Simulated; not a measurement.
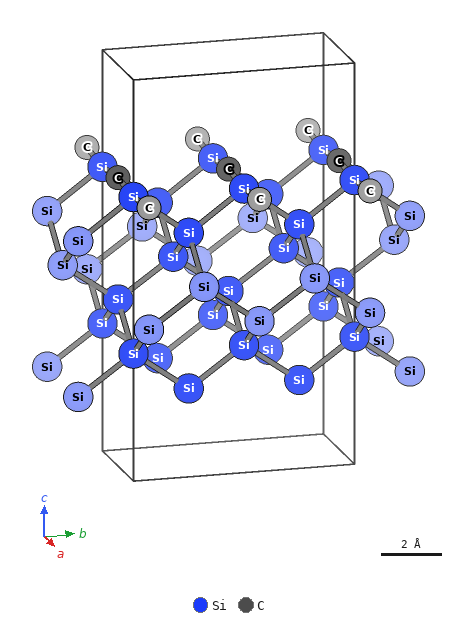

The structure (ball-and-stick view of the 1 × 2 repeat of the cell, with the vacuum cut short, seen slightly off an axis; neighbours outside the cell are drawn fainter).

**Single-point calculation of Si6C**

Si6C (slab, 7 atoms in the cell), computed with DFT, PBEsol, plane waves, PAW, spin-polarised.

The structure derives from an entry of the Crystallography Open Database. Figures and captions count atoms from 1; the log counts them from 0 in places.

## Input
```yaml
crystal:
  lattice:
    - [3.8417168285, 0.0, 0.0]
    - [0.0, 3.8417168285, 0.0]
    - [0.0, 0.0, 25.7912600521]
  atoms:
    - { symbol: Si, position: [0.0, 0.5, 0.3295690084] }
    - { symbol: Si, position: [0.0, 0.0, 0.3822322752] }
    - { symbol: Si, position: [0.5, 0.0, 0.4348955421] }
    - { symbol: Si, position: [0.5, 0.5, 0.4868975677] }
    - { symbol: Si, position: [0.0, 0.5, 0.5394550385] }
    - { symbol: Si, position: [0.0, 0.0, 0.5934399858] }
    - { symbol: C, position: [0.5, 0.0, 0.5992396712], spin: 2.0 }
kpoints:
  mp_grid: { grid: [8, 8, 1] }
hamiltonian:
  xc: pbesol
scf:
  occupations: { method: gaussian, width: 0.05 }
  lower_state_search: "off"
  initial_density: { chi_scale: 0.0 }
output:
  forces: true
  eigenvalues: true
magnetization:
  spin_polarized: true
efield:
  axis: 3
  dipole_correction: true
  ramp_width: 0.04
accuracy: high
```

Hardware: 1 thread of AMD EPYC (Zen 5), 32 GiB of memory available, shared host.

Launched with:
```bash
dft run input.yaml --threads 1 --pin off --max-ram 2560MiB --backend cpu --events-out ev --progress --plain --runs-dir out
```

## The program's output
```
Engine: dft, x86_64-unknown-linux-gnu
Pseudopotentials: kind: paw
Pseudopotential: Si, paw, valence charge 4, recommended cutoff 420 eV (normal), Si.paw
Pseudopotential: C, paw, valence charge 4, recommended cutoff 420 eV (normal), C.paw
Functional definition: PBEsol
  exchange = pbesol_x
  correlation = pbesol_c
Crystal: 7 atoms, lattice volume = 380.648 Å³
Basis set: ecut = 420 eV, 7511 PW (Γ), exchange–correlation on 60×60×400 points (8 copies of the dense FFT grid, shifted against one another)
Bands: 22, of which v1, the nominal top of the filled ones, is band 14 counted from 1 (13 counted from 0)
Symmetry: 4 space group operations
k-points: 25 of 64
Non-local potential: Si, projectors of the file, l = 0: 2, l = 1: 2, l = 2: 2
Non-local potential: C, projectors of the file, l = 0: 2, l = 1: 2, l = 2: 1
PAW form: soft (Blöchl's): semilocal exchange-correlation on the pseudo side does not see the compensation charge
PAW frozen core: Si, regenerated for the run's functional, and the local potential with it (the file was generated under x = pbe(κ = 0.804, μ = 0.2195149727645171), c = pbe(β = 0.06672455060314922))
PAW frozen core: C, regenerated for the run's functional, and the local potential with it (the file was generated under x = pbe(κ = 0.804, μ = 0.2195149727645171), c = pbe(β = 0.06672455060314922))
PAW one-centre angular grid: Si, 110 points (default); XC on 64 Gauss nodes
PAW one-centre angular grid: C, 110 points (default); XC on 64 Gauss nodes
Initial density: superposition of atomic densities (chi_scale 0, normalization cell)
Starting moments: Σ|m| = 2 μB on 1 of 7 sites
Initial wavefunctions: pseudopotential atomic-orbital guess
Functional: x = pbesol(κ = 0.804, μ = 0.12345679012345678), c = pbesol(β = 0.046)
SCF iter   1: F=—  HF=-3970.284336 eV  |F-HF|=—  |Δ(HF+E_count)|=         —  Δρ=2.38e-2 (↑1.42e-2 ↓2.38e-2)  dr2=1.80e1  dr2_m=2.67e-1  M=0.916 μB ∫|m|=1.221 μB  β_m=0.30  ethr=3.10e-3  p=-0.002 e·Å  D=-8.33e-4 V/Å  ΔV_dip=0.02 eV  dr2_dipole=4.58e0  V_vac-E_F(+/−)=6.65/6.63 eV  ⟨swp⟩=10.1  Hψ=8227  notcnv=0  defer=6
efield: sawtooth ramp at fractional position 0.9444 (placed from the atoms, in the widest stretch of the axis that holds none; the zero of the levels goes with the place), width 0.0400; the density the first Hamiltonian is built on has a dipole p = -0.002 e·Å; the dipole correction subtracts the counter field D = -8.33e-4 V/Å, which shifts the + side's vacuum level by +0.02 eV against the − side's; the planar-averaged density in the ramp window peaks in size at 7.1e-8 e/Å³
preconditioner: auto → LDOS  [metal: Δε(μ)=0.011 eV  Ē_g=7.880 eV  σ=0.050 eV  W_gap=0.12  n_scr=34 (ndim 8)  ℏωp=10.1 eV  f_vac=0.562  D(μ)=6.13/eV (n_scr^D=34)]
spin=Collinear: LDOS preconditioning applied to the charge; magnetization (m = ρ↑ − ρ↓) channel mixes plain (no charge-response kernel on spin).
SCF iter   2: F=—  HF=-3969.733398 eV  |F-HF|=—  |Δ(HF+E_count)|=   5.51e-1  Δρ=1.72e-2 (↑9.72e-3 ↓1.72e-2)  dr2=1.29e1  dr2_m=1.54e-1  M=0.811 μB ∫|m|=1.115 μB  β_m=0.30  ethr=3.10e-3  p=0.052 e·Å  D=2.49e-2 V/Å  ΔV_dip=-0.64 eV  dr2_dipole=4.26e0  V_vac-E_F(+/−)=5.89/6.53 eV  ⟨swp⟩=2.3  Hψ=2067  notcnv=0  defer=54  κ⁻¹=1.0e0(r=1)
SCF iter   3: F=—  HF=-3969.195078 eV  |F-HF|=—  |Δ(HF+E_count)|=   5.38e-1  Δρ=8.84e-3 (↑8.84e-3 ↓5.64e-3)  dr2=1.12e0  dr2_m=8.39e-2  M=0.844 μB ∫|m|=1.056 μB  β_m=0.30  ethr=3.10e-3  p=0.126 e·Å  D=6.01e-2 V/Å  ΔV_dip=-1.55 eV  dr2_dipole=3.47e-1  V_vac-E_F(+/−)=4.52/6.07 eV  ⟨swp⟩=3.0  Hψ=2188  notcnv=0  defer=54  κ⁻¹=2.1e-2(r=2)
SCF iter   4: F=—  HF=-3969.127293 eV  |F-HF|=—  |Δ(HF+E_count)|=   6.78e-2  Δρ=4.58e-3 (↑3.82e-3 ↓4.58e-3)  dr2=7.15e-1  dr2_m=4.37e-2  M=0.808 μB ∫|m|=1.029 μB  β_m=0.30  ethr=3.10e-3  p=0.063 e·Å  D=2.99e-2 V/Å  ΔV_dip=-0.77 eV  dr2_dipole=2.34e-1  V_vac-E_F(+/−)=5.22/5.99 eV  ⟨swp⟩=2.3  Hψ=1938  notcnv=0  defer=101  κ⁻¹=1.3e-3(r=3)
SCF iter   5: F=—  HF=-3969.116790 eV  |F-HF|=—  |Δ(HF+E_count)|=   1.05e-2  Δρ=3.89e-3 (↑3.89e-3 ↓2.42e-3)  dr2=2.36e-1  dr2_m=2.19e-2  M=0.894 μB ∫|m|=1.015 μB  β_m=0.30  ethr=2.55e-3  p=0.039 e·Å  D=1.85e-2 V/Å  ΔV_dip=-0.48 eV  dr2_dipole=2.31e-2  V_vac-E_F(+/−)=5.13/5.61 eV  ⟨swp⟩=1.0  Hψ=1027  notcnv=0  defer=105  κ⁻¹=6.7e-4(r=4)
SCF iter   6: F=—  HF=-3969.105462 eV  |F-HF|=—  |Δ(HF+E_count)|=   1.13e-2  Δρ=2.77e-3 (↑2.77e-3 ↓2.18e-3)  dr2=2.12e-2  dr2_m=1.95e-2  M=0.784 μB ∫|m|=0.963 μB  β_m=0.30  ethr=8.44e-4  p=0.032 e·Å  D=1.51e-2 V/Å  ΔV_dip=-0.39 eV  dr2_dipole=1.41e-3  V_vac-E_F(+/−)=5.04/5.43 eV  ⟨swp⟩=2.7  Hψ=1619  notcnv=0  defer=106  κ⁻¹=3.2e-4(r=5)
SCF iter   7: F=—  HF=-3969.113135 eV  |F-HF|=—  |Δ(HF+E_count)|=   7.67e-3  Δρ=2.15e-3 (↑2.01e-3 ↓2.15e-3)  dr2=7.66e-3  dr2_m=1.42e-2  M=0.737 μB ∫|m|=0.939 μB  β_m=0.30  ethr=7.56e-5  p=0.028 e·Å  D=1.33e-2 V/Å  ΔV_dip=-0.34 eV  dr2_dipole=2.35e-3  V_vac-E_F(+/−)=5.12/5.46 eV  ⟨swp⟩=1.8  Hψ=1421  notcnv=0  defer=101  κ⁻¹=3.5e-5(r=6)
SCF iter   8: F=—  HF=-3969.119772 eV  |F-HF|=—  |Δ(HF+E_count)|=   6.64e-3  Δρ=1.74e-3 (↑1.54e-3 ↓1.74e-3)  dr2=1.61e-3  dr2_m=9.22e-3  M=0.721 μB ∫|m|=0.920 μB  β_m=1.20  ethr=2.74e-5  p=0.019 e·Å  D=9.06e-3 V/Å  ΔV_dip=-0.23 eV  dr2_dipole=1.97e-4  V_vac-E_F(+/−)=5.19/5.43 eV  ⟨swp⟩=2.4  Hψ=1661  notcnv=0  defer=101
Mixer restart at iter 8: flushing history
spin-set hold released at iteration 8 (site moments contracting): the magnetisation degrees of freedom join the quasi-Newton model from the next iteration; the mixer history was flushed
SCF iter   9: F=—  HF=-3969.132194 eV  |F-HF|=—  |Δ(HF+E_count)|=   1.24e-2  Δρ=8.13e-4 (↑5.58e-4 ↓8.13e-4)  dr2=8.95e-3  dr2_m=1.53e-3  M=0.641 μB ∫|m|=0.852 μB  β_m=0.39  ethr=5.75e-6  p=0.019 e·Å  D=8.96e-3 V/Å  ΔV_dip=-0.23 eV  dr2_dipole=3.87e-3  V_vac-E_F(+/−)=5.19/5.42 eV  ⟨swp⟩=2.3  Hψ=1840  notcnv=0  defer=101
density mixer auto → msr1: a metal under ldos (density of states about μ 0.97 of a free-electron gas's, 34 screened modes)
SCF iter  10: F=—  HF=-3969.133293 eV  |F-HF|=—  |Δ(HF+E_count)|=   1.10e-3  Δρ=6.54e-4 (↑5.33e-4 ↓6.54e-4)  dr2=3.06e-3  dr2_m=1.18e-3  M=0.633 μB ∫|m|=0.836 μB  β_m=0.70  ethr=5.75e-6  p=0.017 e·Å  D=8.25e-3 V/Å  ΔV_dip=-0.21 eV  dr2_dipole=1.38e-3  V_vac-E_F(+/−)=5.20/5.41 eV  ⟨swp⟩=1.6  Hψ=1101  notcnv=0  defer=101
SCF iter  11: F=—  HF=-3969.136451 eV  |F-HF|=—  |Δ(HF+E_count)|=   3.16e-3  Δρ=4.05e-4 (↑4.05e-4 ↓2.25e-4)  dr2=1.69e-3  dr2_m=2.97e-4  M=0.581 μB ∫|m|=0.746 μB  β_m=0.85  ethr=5.75e-6  p=0.013 e·Å  D=6.30e-3 V/Å  ΔV_dip=-0.16 eV  dr2_dipole=5.95e-4  V_vac-E_F(+/−)=5.23/5.39 eV  ⟨swp⟩=2.0  Hψ=1768  notcnv=0  defer=101
SCF iter  12: F=—  HF=-3969.137028 eV  |F-HF|=—  |Δ(HF+E_count)|=   5.77e-4  Δρ=3.13e-4 (↑3.13e-4 ↓1.78e-4)  dr2=1.00e-3  dr2_m=1.97e-4  M=0.563 μB ∫|m|=0.711 μB  β_m=0.76  ethr=5.75e-6  p=0.013 e·Å  D=6.34e-3 V/Å  ΔV_dip=-0.16 eV  dr2_dipole=3.60e-4  V_vac-E_F(+/−)=5.22/5.39 eV  ⟨swp⟩=2.1  Hψ=1360  notcnv=0  defer=101
SCF iter  13: F=—  HF=-3969.138254 eV  |F-HF|=—  |Δ(HF+E_count)|=   1.23e-3  Δρ=2.73e-4 (↑1.91e-4 ↓2.73e-4)  dr2=1.75e-4  dr2_m=1.70e-4  M=0.505 μB ∫|m|=0.618 μB  β_m=0.96  ethr=3.58e-6  p=0.013 e·Å  D=6.38e-3 V/Å  ΔV_dip=-0.16 eV  dr2_dipole=3.28e-5  V_vac-E_F(+/−)=5.23/5.39 eV  ⟨swp⟩=2.0  Hψ=1728  notcnv=0  defer=101
SCF iter  14: F=—  HF=-3969.139478 eV  |F-HF|=—  |Δ(HF+E_count)|=   1.22e-3  Δρ=2.61e-4 (↑1.94e-4 ↓2.61e-4)  dr2=9.32e-5  dr2_m=1.76e-4  M=0.449 μB ∫|m|=0.537 μB  β_m=0.98  ethr=6.25e-7  p=0.012 e·Å  D=5.91e-3 V/Å  ΔV_dip=-0.15 eV  dr2_dipole=1.98e-5  V_vac-E_F(+/−)=5.24/5.39 eV  ⟨swp⟩=3.3  Hψ=2342  notcnv=0  defer=101
SCF iter  15: F=—  HF=-3969.139942 eV  |F-HF|=—  |Δ(HF+E_count)|=   4.64e-4  Δρ=1.86e-4 (↑1.86e-4 ↓1.52e-4)  dr2=3.10e-4  dr2_m=9.01e-5  M=0.427 μB ∫|m|=0.505 μB  β_m=0.48  ethr=3.33e-7  p=0.012 e·Å  D=5.79e-3 V/Å  ΔV_dip=-0.15 eV  dr2_dipole=1.14e-4  V_vac-E_F(+/−)=5.24/5.39 eV  ⟨swp⟩=2.3  Hψ=1850  notcnv=0  defer=102
SCF iter  16: F=—  HF=-3969.140254 eV  |F-HF|=—  |Δ(HF+E_count)|=   3.12e-4  Δρ=5.56e-5 (↑3.72e-5 ↓5.56e-5)  dr2=6.78e-5  dr2_m=6.10e-6  M=0.403 μB ∫|m|=0.464 μB  β_m=0.79  ethr=3.33e-7  p=0.012 e·Å  D=5.90e-3 V/Å  ΔV_dip=-0.15 eV  dr2_dipole=2.71e-5  V_vac-E_F(+/−)=5.23/5.39 eV  ⟨swp⟩=3.1  Hψ=2095  notcnv=0  defer=102
SCF iter  17: F=—  HF=-3969.140257 eV  |F-HF|=—  |Δ(HF+E_count)|=   2.41e-6  Δρ=3.38e-5 (↑3.26e-5 ↓3.38e-5)  dr2=8.32e-6  dr2_m=3.52e-6  M=0.409 μB ∫|m|=0.471 μB  β_m=0.81  ethr=2.42e-7  p=0.013 e·Å  D=6.01e-3 V/Å  ΔV_dip=-0.16 eV  dr2_dipole=2.92e-6  V_vac-E_F(+/−)=5.23/5.39 eV  ⟨swp⟩=2.1  Hψ=1765  notcnv=0  defer=102
SCF iter  18: F=—  HF=-3969.140270 eV  |F-HF|=—  |Δ(HF+E_count)|=   1.28e-5  Δρ=1.87e-5 (↑1.87e-5 ↓1.52e-5)  dr2=1.45e-6  dr2_m=8.90e-7  M=0.401 μB ∫|m|=0.458 μB  β_m=0.88  ethr=2.97e-8  p=0.012 e·Å  D=5.93e-3 V/Å  ΔV_dip=-0.15 eV  dr2_dipole=5.07e-7  V_vac-E_F(+/−)=5.23/5.39 eV  ⟨swp⟩=3.2  Hψ=2197  notcnv=0  defer=102
SCF iter  19: F=—  HF=-3969.140272 eV  |F-HF|=—  |Δ(HF+E_count)|=   2.50e-6  Δρ=6.60e-6 (↑6.60e-6 ↓5.28e-6)  dr2=1.73e-7  dr2_m=1.05e-7  M=0.404 μB ∫|m|=0.462 μB  β_m=0.85  ethr=5.18e-9  p=0.012 e·Å  D=5.91e-3 V/Å  ΔV_dip=-0.15 eV  dr2_dipole=2.73e-8  V_vac-E_F(+/−)=5.23/5.39 eV  ⟨swp⟩=2.7  Hψ=1914  notcnv=0  defer=102
iter 20 did not close the SCF: its close was put off for a magnetic moment that had not settled (scf_convergence_deferred on its scf_iter line)
SCF iter  20: F=-3969.140272 eV  HF=-3969.140272 eV  |F-HF|=1.92e-9  |Δ(HF+E_count)|=   4.43e-7  Δρ=2.05e-6 (↑2.05e-6 ↓2.03e-6)  dr2=3.15e-8  dr2_m=1.36e-8  M=0.404 μB ∫|m|=0.460 μB  β_m=0.92  ethr=3.57e-10  p=0.012 e·Å  D=5.90e-3 V/Å  ΔV_dip=-0.15 eV  dr2_dipole=1.14e-8  V_vac-E_F(+/−)=5.23/5.39 eV  ⟨swp⟩=15.3  Hψ=6861  notcnv=0
iter 21 did not close the SCF: its close was put off for a magnetic moment that had not settled (scf_convergence_deferred on its scf_iter line)
SCF iter  21: F=-3969.140272 eV  HF=-3969.140272 eV  |F-HF|=1.05e-9  |Δ(HF+E_count)|=   7.22e-9  Δρ=2.57e-6 (↑2.57e-6 ↓2.06e-6)  dr2=2.31e-8  dr2_m=1.68e-8  M=0.404 μB ∫|m|=0.460 μB  β_m=0.87  ethr=1.13e-10  p=0.012 e·Å  D=5.90e-3 V/Å  ΔV_dip=-0.15 eV  dr2_dipole=5.98e-9  V_vac-E_F(+/−)=5.23/5.39 eV  ⟨swp⟩=2.2  Hψ=4065  notcnv=0
iter 22 did not close the SCF: its close was put off for a magnetic moment that had not settled (scf_convergence_deferred on its scf_iter line)
SCF iter  22: F=-3969.140273 eV  HF=-3969.140273 eV  |F-HF|=3.16e-10  |Δ(HF+E_count)|=   6.41e-8  Δρ=3.20e-7 (↑3.20e-7 ↓2.94e-7)  dr2=1.34e-9  dr2_m=2.67e-10  M=0.404 μB ∫|m|=0.460 μB  β_m=0.84  ethr=8.25e-11  p=0.012 e·Å  D=5.90e-3 V/Å  ΔV_dip=-0.15 eV  dr2_dipole=4.01e-10  V_vac-E_F(+/−)=5.23/5.39 eV  ⟨swp⟩=2.6  Hψ=3798  notcnv=0
SCF iter  23: F=-3969.140273 eV  HF=-3969.140273 eV  |F-HF|=8.73e-11  |Δ(HF+E_count)|=   2.36e-9  Δρ=1.12e-7 (↑1.12e-7 ↓1.08e-7)  dr2=1.84e-10  dr2_m=3.92e-11  M=0.404 μB ∫|m|=0.460 μB  ethr=4.80e-12  p=0.012 e·Å  D=5.90e-3 V/Å  ΔV_dip=-0.15 eV  dr2_dipole=6.56e-11  V_vac-E_F(+/−)=5.23/5.39 eV  ⟨swp⟩=1.0  Hψ=3020  notcnv=0
SCF 1 converged in 23 iterations: F = -3969.140273 eV  dr2 = 1.84e-10
  greatest PAW one-centre occupation: 0.701 electrons in one spin orbital (limit 2), on the C atom at site 6 (counted from 0), in its partial waves of l = 0
```

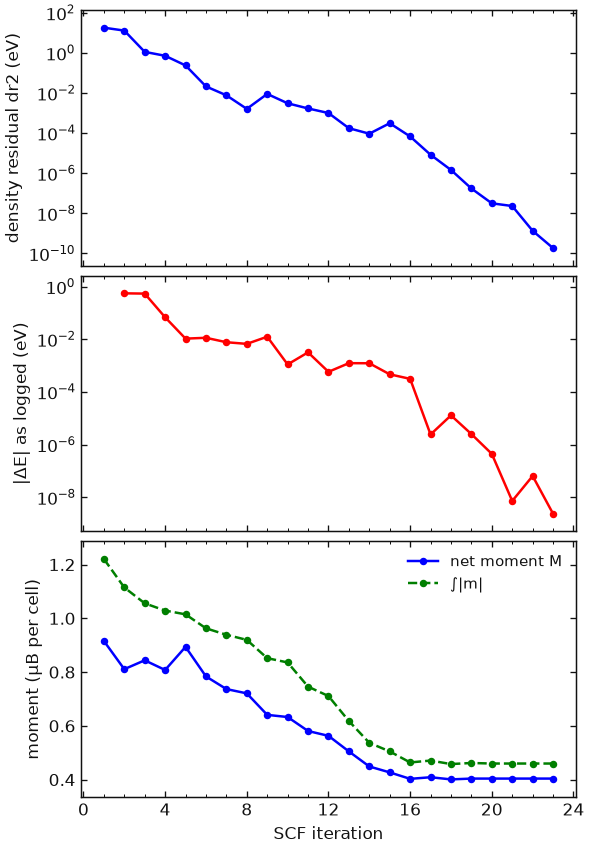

Convergence of the self-consistent field: density residual dr2, size of the energy change and magnetic moment against the SCF iteration. The residual falls unevenly and jumps up by a factor of two or more 2 times on the way down. The net moment goes from 0.9 to 0.4 μB per cell.

```
SCF converged after 23 iterations
Magnetization: 0.4037 μB (14.2019 up, 13.7981 down)
Absolute magnetization: 0.4606 μB (∫|ρ↑−ρ↓|, with the PAW one-centre terms)
Spin contamination: 0.0265 ħ² per cell (⟨S²⟩ above its minimum at these occupations)
Per-site moments (μB) at R_I (Å): [(-0.0013387825248186666, 0.9704316149709971), (-0.0002984062486543065, 0.9704316149709971), (0.0005091253458689852, 0.9663870981070107), (0.013938073235311762, 0.9663870981070107), (0.01336556210791008, 0.9697822123738714), (-0.004852498058221376, 0.7947529050002771), (0.20471649994846292, 0.7947529050002771)]
Free energy (F): -3969.140273 eV
Harris-Foulkes:  -3969.140273 eV  (|F-HF|=8.73e-11)
Internal energy: -3969.136208 eV  (E = F + TS)
E sigma→0 (E₀):  -3969.138240 eV
Entropy (-TS):   -0.004064 eV (-0.581 meV/atom)
Fermi energy:    -1.489846 eV
Dipole field:    D = 0.005896 V/Å  (p = 0.012403 e·Å, saw-weighted, corrected)
Work function:   Φ+ = 5.2341 eV   Φ− = 5.3862 eV
Levels:          The Fermi level and band energies are counted from a zero that moves with the ramp; work functions are not
--- Per-component energies (eV) ---
  E_band       = -175.631671
  E_kinetic    = 315.567483
  E_local      = -9284.712883  (includes V_loc(G=0)·N_el)
  E_nonlocal   = 182.755925
  E_hartree    = 4480.509574
  E_xc         = -369.149989
  E_vxc        = -331.387029  (∫ρ·V_xc dr)
  E_paw        = -3086.496462  (= ΣΔE_a)
  E_vpaw       = -18.804239  (= ΣTr[D̂ρ^β])
  E_aug_tail   = 0.000041  (compensation charges beyond the density's cutoff)
  E_efield     = 0.000037  (sawtooth field / dipole correction)
  E_vefield    = -0.069819  (∫n·V_field dr)
  E_ewald      = 3792.179602
  E_core_change = 0.210464  (= ΣΔE_core)
  E_smearing   = -0.004064  (= −TS)
  E_closure    = 0.000000  (closes the sum)
  Σ components = -3969.140273   (vs F -3969.140273, Δ=0.00e0)
--- Forces (eV/Å), atoms counted from 1 ---
  atom   1  Si     0.00000000     0.00000000     0.16074010
  atom   2  Si     0.00000000     0.00000000    -0.16528990
  atom   3  Si     0.00000000     0.00000000     0.00996837
  atom   4  Si     0.00000000     0.00000000     0.04408140
  atom   5  Si     0.00000000     0.00000000    -0.00587819
  atom   6  Si     0.00000000     0.00000000    -0.06310469
  atom   7  C      0.00000000     0.00000000     0.01948513
  max |Σ_I F_I| component: 2.22e-6 eV/Å
--- Band table (eV; the first three rows and the last of 50) ---
  k-point 0 ↑: bands = ["-13.8316", "-12.5439", "-10.9097", "-8.7727", "-6.3632", "-6.0643", "-4.3255", "-3.9754", "-3.6253", "-3.4276", "-3.2746", "-2.2630", "-2.1179", "-1.5364", "-0.3910", "-0.0685", "0.3566", "0.6711", "0.6756", "1.2155", "1.4974", "2.7171"]
  k-point 1 ↑: bands = ["-13.7323", "-12.4270", "-10.8326", "-8.7640", "-6.5133", "-6.0211", "-4.9767", "-4.2383", "-3.9473", "-3.5360", "-3.1305", "-2.5822", "-2.2434", "-1.6071", "-0.1360", "0.1910", "0.7172", "0.7389", "1.1548", "1.3170", "2.1867", "2.6669"]
  k-point 2 ↑: bands = ["-13.4601", "-12.0920", "-10.6773", "-8.7653", "-7.1231", "-5.9119", "-5.8329", "-5.1203", "-4.4227", "-3.2844", "-3.2274", "-2.7772", "-2.2251", "-1.8670", "-0.3349", "0.3323", "0.8352", "0.8807", "1.7101", "2.3835", "2.8020", "2.8152"]
  k-point 24 ↓: bands = ["-11.1842", "-9.8687", "-9.0407", "-9.0323", "-9.0279", "-8.8972", "-8.0095", "-4.9846", "-4.6612", "-4.6326", "-4.5654", "-3.4646", "-2.5482", "-2.1298", "-1.9837", "-1.7187", "0.9635", "1.0120", "1.1998", "2.2841", "2.4171", "3.6507"]
```

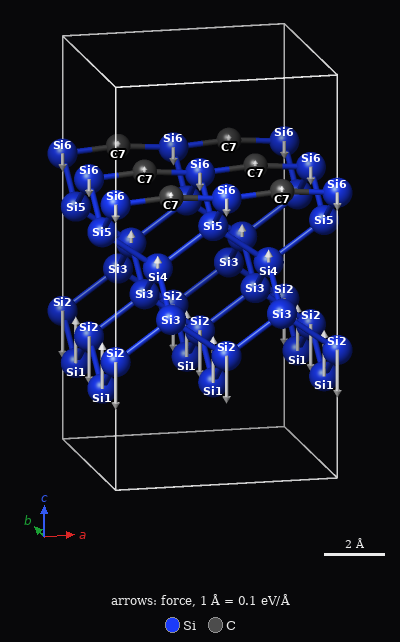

Forces on the atoms as white arrows (ball-and-stick view of the 2 × 2 repeat of the cell, with the vacuum cut short, seen slightly off an axis; atoms are numbered from 1 in the order of the input); the smallest are left out. The largest act on Si2 (0.17 eV/Å); Si1 (0.16 eV/Å); Si6 (0.06 eV/Å). The geometry is not a stationary point of this energy.

## Results in brief

```tsv
quantity	value
outcome	converged
electrons treated	28
free energy	−3969.1403 eV
Fermi energy	−1.490 eV
gap on the k-point mesh	none (metallic)
net moment of the cell	0.40 μB
integrated absolute moment	0.46 μB
largest force (length of the vector)	0.165 eV/Å
wall time	32 s
peak memory	0.76 GiB
```

Settings chosen away from the usual ones: accuracy set to high; scf.lower_state_search set to off; scf.initial_density.chi_scale set to 0.0; basis.ecutwfc removed.
